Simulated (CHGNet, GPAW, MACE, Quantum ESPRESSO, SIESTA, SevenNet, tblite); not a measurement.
## Pmmn (COD entry) TiNCl, displaced supercell (72 atoms): runs against a plane-wave reference

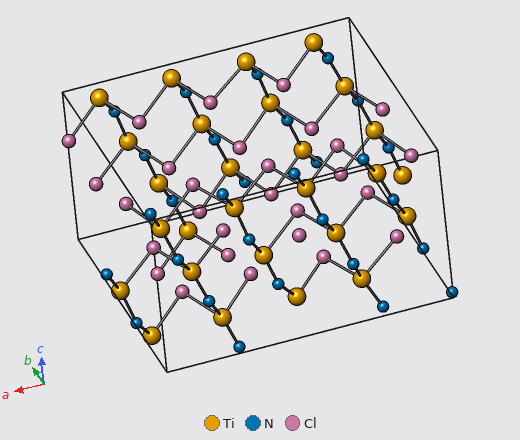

The cell (titanium orange, nitrogen blue, chlorine pink). Bonds to atoms that aren't drawn are left out. Some periodic images of atoms are drawn too.

The cell holds 72 atoms: 24 Ti, 24 N and 24 Cl. Cell: a = 13.553 Å, b = 12.283 Å, c = 7.803 Å, α = 90.0°, β = 90.0°, γ = 90.0°. It derives from TiNCl (Pmmn (measured, COD)), repeated 4×3×1. Pmmn (COD entry) TiNCl (cell 3.258, 3.937, 7.803, 90, 90, 90), 4 x 3 x 1 conventional cells, biaxial (x, y) strain +4 %; every coordinate displaced by a Gaussian of 0.03 Å. Then every atom was moved at random, 0.05 Å r.m.s. a Cartesian component.

Geometry: as built.

The reference, a calculation:

```
method                                           : Kohn-Sham DFT, PBE, SSSP efficiency 1.3.0 pseudopotentials, plane waves (Quantum ESPRESSO 7.5); sssp-pbe-1.3.0-efficiency, cutoffs 60/480 Ry, Γ point
r.m.s. force component                           : 0.8322 eV/Å
longest force                                    : 3.915 eV/Å
pressure                                         : -5.806 GPa
gap (highest filled to lowest empty level) : 0.6394 eV
time                                             : 19 min on 1 thread of Arm Neoverse V2, shared host
CPU time                                         : 19 min
```

Runs, in no order:
A. tblite GFN1-xTB: GFN1-xTB tight binding, diagonalisation
B. SIESTA PBE, DZ, shift 0.01 Ry, mesh 500 Ry: Kohn-Sham DFT, PBE, PseudoDojo 0.4.1 norm-conserving pseudopotentials (converted to PSML), numerical atomic orbitals (DZ), diagonalisation
C. SIESTA PBE, DZP, shift 0.01 Ry, mesh 500 Ry: Kohn-Sham DFT, PBE, PseudoDojo 0.4.1 norm-conserving pseudopotentials (converted to PSML), numerical atomic orbitals (DZP), diagonalisation
D. QE PBE, sssp-1.3.0-efficiency, 35/280 Ry: Kohn-Sham DFT, PBE, SSSP efficiency 1.3.0 pseudopotentials, plane waves
E. GPAW PBE, LCAO dzp, h 0.18 Å: Kohn-Sham DFT, PBE, PAW, atomic orbitals (dzp)

Q: Order them from the smallest to the largest r.m.s. force difference.

D, C, E, B, A.

```
                                           run  Δ force, r.m.s. (meV/Å)  share of r.m.s. force (%)  CPU time
   D. QE PBE, sssp-1.3.0-efficiency, 35/280 Ry                     4.91                      0.590    10 min
C. SIESTA PBE, DZP, shift 0.01 Ry, mesh 500 Ry                     55.9                       6.72         -
               E. GPAW PBE, LCAO dzp, h 0.18 Å                      115                       13.9         -
 B. SIESTA PBE, DZ, shift 0.01 Ry, mesh 500 Ry                      162                       19.4         -
                            A. tblite GFN1-xTB                      428                       51.4         -
```

Periodic xTB results under one method name differ between programs and library versions. The runs have no spin polarisation, so any moments at edges, vacancies or dangling bonds can't form. The electronic-structure runs sample only Γ, in a cell whose shortest periodic width is 8 Å.

[Logs are printed without paths, hosts, clocks, repeated set-up lines and the standing remarks that a program may print on its own settings, such as how far it seeks lower states.]

[Hosts, paths, dates, database ids (printed as entryN), source tags and the programs' standing remarks are cut or masked in the printed files.]
